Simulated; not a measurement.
## Run report: Ni$_{3}$Pt, single-point calculation

The run: single-point calculation of Ni$_{3}$Pt (Pm-3m, 4 atoms in the cell). Method and program: DFT LDA, scalar-relativistic, plane waves, PAW, no spin polarisation.

The structure derives from a Materials Project entry. Figures and captions count atoms from 1; the log counts them from 0 in places.

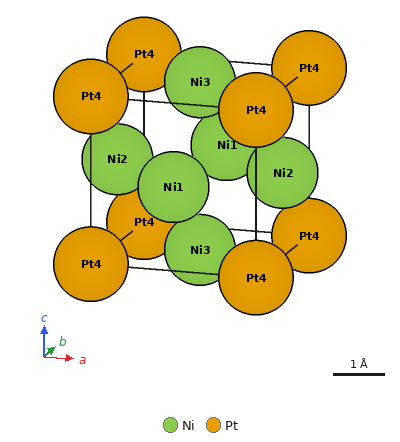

*The input geometry (spheres-only view of the cell of the calculation, seen slightly off an axis; atoms are numbered from 1 in the order of the input).*

## Input file
```yaml
crystal:
  lattice:
    - [3.4602857639, 0.0, 0.0]
    - [0.0, 3.4602857639, 0.0]
    - [0.0, 0.0, 3.4602857639]
  atoms:
    - { symbol: Ni, position: [0.5, 0.0, 0.5] }
    - { symbol: Ni, position: [0.0, 0.5, 0.5] }
    - { symbol: Ni, position: [0.5, 0.5, 0.0] }
    - { symbol: Pt, position: [0.0, 0.0, 0.0] }
basis:
  ecutwfc: 520.0
kpoints:
  mp_grid: { grid: [12, 12, 12] }
hamiltonian:
  xc: lda
  pseudopotentials: { kind: paw }
scf:
  occupations: { method: gaussian, width: 0.15 }
  lower_state_search: "off"
output:
  forces: true
  stress: true
  eigenvalues: true
```

Run as:
```bash
dft run input.yaml --threads 4 --pin off --max-ram 8192MiB --backend cpu --events-out ev --progress --plain --runs-dir out
```

## Log
```
Engine: dft, aarch64-unknown-linux-gnu
Pseudopotentials: kind: paw
Pseudopotential: Ni, paw, valence charge 18, recommended cutoff 420 eV (normal), Ni.paw
Pseudopotential: Pt, paw, valence charge 18, recommended cutoff 420 eV (normal), Pt.paw
Functional definition: SPW92
  exchange = slater_x
  correlation = pw_c
Crystal: 4 atoms, lattice volume = 41.432 Å³
Basis set: ecut = 520 eV, 1141 PW (Γ)
Bands: 44, of which v1, the nominal top of the filled ones, is band 36 counted from 1 (35 counted from 0)
Symmetry: 48 space group operations
Space group: Pm-3m (ITA 221), of the structure as read, at distance tolerance 3.5e-5 Å
k-points: 84 of 1728
Non-local potential: Ni, projectors of the file, l = 0: 3, l = 1: 2, l = 2: 3, l = 3: 1
Non-local potential: Pt, projectors of the file, l = 0: 3, l = 1: 2, l = 2: 2, l = 3: 1
PAW form: soft (Blöchl's): semilocal exchange-correlation on the pseudo side does not see the compensation charge
PAW frozen core: Ni, regenerated for the run's functional, and the local potential with it (the file was generated under x = pbe(κ = 0.804, μ = 0.2195149727645171), c = pbe(β = 0.06672455060314922))
PAW frozen core: Pt, regenerated for the run's functional, and the local potential with it (the file was generated under x = pbe(κ = 0.804, μ = 0.2195149727645171), c = pbe(β = 0.06672455060314922))
PAW one-centre angular grid: Ni, 590 points (default); XC on 64 Gauss nodes
PAW one-centre angular grid: Pt, 590 points (default); XC on 64 Gauss nodes
Initial density: superposition of atomic densities (neutral atoms: chi_scale 0, normalization atom), corrected by the library's trained network
Initial wavefunctions: pseudopotential atomic-orbital guess
Functional: x = slater, c = lda
SCF iter   1: F=—  HF=-29565.095758 eV  |F-HF|=—  |Δ(HF+E_count)|=         —  Δρ=2.39e-2  dr2=1.02e-1  ethr=1.77e-3  ⟨swp⟩=5.8  Hψ=13116  notcnv=0  defer=42
preconditioner: auto → Kerker (q_TF=auto, 2.992 Å⁻¹)  [metal: Δε(μ)=0.007 eV  Ē_g=9.644 eV  σ=0.150 eV  W_gap=0.03  n_scr=18 (ndim 8)  ℏωp=36.5 eV  f_vac=0.000  D(μ)=8.43/eV (n_scr^D=170)]
SCF iter   2: F=—  HF=-29565.073754 eV  |F-HF|=—  |Δ(HF+E_count)|=   2.20e-2  Δρ=6.07e-3  dr2=5.99e-3  ethr=1.42e-4  ⟨swp⟩=2.0  Hψ=7561  notcnv=0  defer=169
SCF iter   3: F=—  HF=-29565.072547 eV  |F-HF|=—  |Δ(HF+E_count)|=   1.21e-3  Δρ=1.83e-3  dr2=5.79e-4  ethr=8.33e-6  ⟨swp⟩=2.2  Hψ=5639  notcnv=0  defer=169
SCF iter   4: F=—  HF=-29565.072286 eV  |F-HF|=—  |Δ(HF+E_count)|=   2.60e-4  Δρ=2.30e-4  dr2=1.78e-5  ethr=8.05e-7  ⟨swp⟩=2.0  Hψ=5041  notcnv=0  defer=169
SCF iter   5: F=—  HF=-29565.072304 eV  |F-HF|=—  |Δ(HF+E_count)|=   1.79e-5  Δρ=1.58e-4  dr2=1.12e-5  ethr=2.47e-8  ⟨swp⟩=2.0  Hψ=6289  notcnv=0  defer=169
SCF iter   6: F=—  HF=-29565.072302 eV  |F-HF|=—  |Δ(HF+E_count)|=   1.66e-6  Δρ=4.99e-5  dr2=7.63e-7  ethr=1.55e-8  ⟨swp⟩=1.0  Hψ=3523  notcnv=0  defer=169
SCF iter   7: F=-29565.072302 eV  HF=-29565.072302 eV  |F-HF|=1.03e-8  |Δ(HF+E_count)|=   9.47e-8  Δρ=1.00e-5  dr2=2.70e-8  ethr=1.39e-10  ⟨swp⟩=10.3  Hψ=19678  notcnv=0
SCF 1 converged in 7 iterations: F = -29565.072302 eV  dr2 = 2.70e-8
  greatest PAW one-centre occupation: 1.002 electrons in one spin orbital (limit 2), on the Ni atom at site 1 (counted from 0), in its partial waves of l = 1
SCF converged after 7 iterations
Free energy (F): -29565.072302 eV
Harris-Foulkes:  -29565.072302 eV  (|F-HF|=1.03e-8)
Internal energy: -29564.977770 eV  (E = F + TS)
E sigma→0 (E₀):  -29565.025036 eV
Entropy (-TS):   -0.094533 eV (-23.633 meV/atom)
Fermi energy:    23.168481 eV
--- Per-component energies (eV) ---
  E_band       = -727.875495
  E_kinetic    = 1504.428155
  E_local      = -11041.509360  (includes V_loc(G=0)·N_el)
  E_nonlocal   = 2123.421700
  E_hartree    = 4599.399252
  E_xc         = -521.771154
  E_vxc        = -641.204540  (∫ρ·V_xc dr)
  E_paw        = -13867.222404  (= ΣΔE_a)
  E_vpaw       = -1871.814934  (= ΣTr[D̂ρ^β])
  E_aug_tail   = 0.000755  (compensation charges beyond the density's cutoff)
  E_ewald      = -12363.490944
  E_core_change = 1.766231  (= ΣΔE_core)
  E_smearing   = -0.094533  (= −TS)
  E_closure    = -0.000000  (closes the sum)
  Σ components = -29565.072302   (vs F -29565.072302, Δ=0.00e0)
--- Forces (eV/Å), atoms counted from 1 ---
  atom   1  Ni    -0.00000000    -0.00000000     0.00000000
  atom   2  Ni     0.00000000     0.00000000    -0.00000000
  atom   3  Ni    -0.00000000    -0.00000000    -0.00000000
  atom   4  Pt     0.00000000     0.00000000    -0.00000000
  max |Σ_I F_I| component: 6.99e-29 eV/Å
--- Stress (GPa, compression-positive) ---
       27.309636       0.000000       0.000000
        0.000000      27.309636       0.000000
        0.000000       0.000000      27.309636
  P = ⅓ Tr σ = 27.3096 GPa (273.096 kbar)
--- Band table (eV; the first three rows and the last of 84) ---
  k-point 0: bands = ["-79.3171", "-79.2713", "-79.2713", "-76.0193", "-40.2343", "-40.2343", "-40.2343", "-40.1566", "-40.1566", "-40.1566", "-39.9942", "-39.9942", "-39.9942", "-30.1632", "-30.1632", "-30.1632", "12.5070", "16.0007", "16.0007", "17.2347", "17.2347", "17.2347", "18.1360", "20.5752", "20.5752", "20.5752", "22.0824", "22.0824", "22.8764", "23.1663", "23.1663", "23.1663", "23.3407", "23.3407", "23.8207", "23.8207", "23.8207", "25.4224", "25.4224", "25.4224", "32.8857", "35.2487", "35.2487", "36.4314"]
  k-point 1: bands = ["-79.3164", "-79.2720", "-79.2713", "-76.0193", "-40.2325", "-40.2325", "-40.2317", "-40.1571", "-40.1571", "-40.1568", "-39.9968", "-39.9954", "-39.9954", "-30.1651", "-30.1635", "-30.1635", "12.6117", "16.0518", "16.0681", "17.2667", "17.2774", "17.2774", "18.1706", "20.5300", "20.6061", "20.6061", "22.0364", "22.0987", "22.8370", "22.9346", "22.9346", "23.1664", "23.2650", "23.2930", "23.5075", "23.5075", "23.8184", "24.9986", "25.9670", "25.9670", "33.1156", "35.0458", "35.5336", "36.4727"]
  k-point 2: bands = ["-79.3143", "-79.2740", "-79.2713", "-76.0193", "-40.2275", "-40.2275", "-40.2245", "-40.1587", "-40.1587", "-40.1572", "-40.0042", "-39.9985", "-39.9985", "-30.1701", "-30.1642", "-30.1642", "12.9187", "16.1970", "16.2536", "17.3587", "17.4035", "17.4035", "18.2697", "20.4016", "20.6968", "20.6968", "21.9014", "22.1463", "22.2637", "22.2637", "22.7082", "23.0422", "23.1631", "23.1631", "23.1667", "23.1734", "23.8124", "23.9964", "26.9980", "26.9980", "33.4517", "34.6094", "36.3659", "36.3764"]
  k-point 83: bands = ["-79.2861", "-79.2861", "-79.2861", "-76.0192", "-40.2590", "-40.2590", "-40.2590", "-40.1994", "-40.0924", "-40.0924", "-40.0924", "-39.9615", "-39.9615", "-30.1760", "-30.1760", "-30.1760", "16.1662", "16.1662", "16.1662", "17.2948", "19.3641", "19.3641", "20.5253", "20.5253", "20.5253", "20.7524", "20.7524", "20.7524", "22.3369", "22.5984", "22.5984", "22.5984", "22.9322", "22.9322", "22.9322", "23.2596", "23.2596", "23.3574", "23.3574", "23.3574", "28.9538", "31.1122", "31.1122", "31.1122"]
```

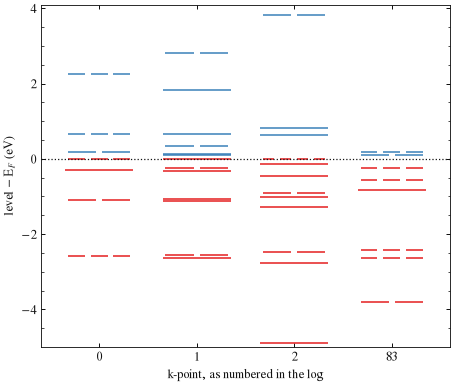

*Kohn–Sham levels near the Fermi level (dotted) at the few k-points that the log prints; levels within 0.02 eV of each other stand side by side.*

The system is metallic on the full mesh.

## Summary

| quantity | value |
| --- | --- |
| outcome | converged |
| space group (tolerance 0.01 Å) | Pm-3m (221) |
| electrons treated | 72 |
| free energy | −29565.0723 eV |
| Fermi energy | 23.168 eV |
| gap on the k-point mesh | none (metallic) |
| pressure | 27.31 GPa |
| largest force (length of the vector) | under 0.001 eV/Å |
| hardware | 4 threads of Arm Neoverse N1, 98 GiB of memory available, shared host |
| wall time | 5.7 s (CPU time 21 s) |
| peak memory | 0.46 GiB |

## Notes

The run has no spin polarisation, so a magnetic state may lie lower. Spin–orbit coupling is left out, which matters for Pt. The cell is under a pressure of 27 GPa at this level, so it is not at its equilibrium volume.
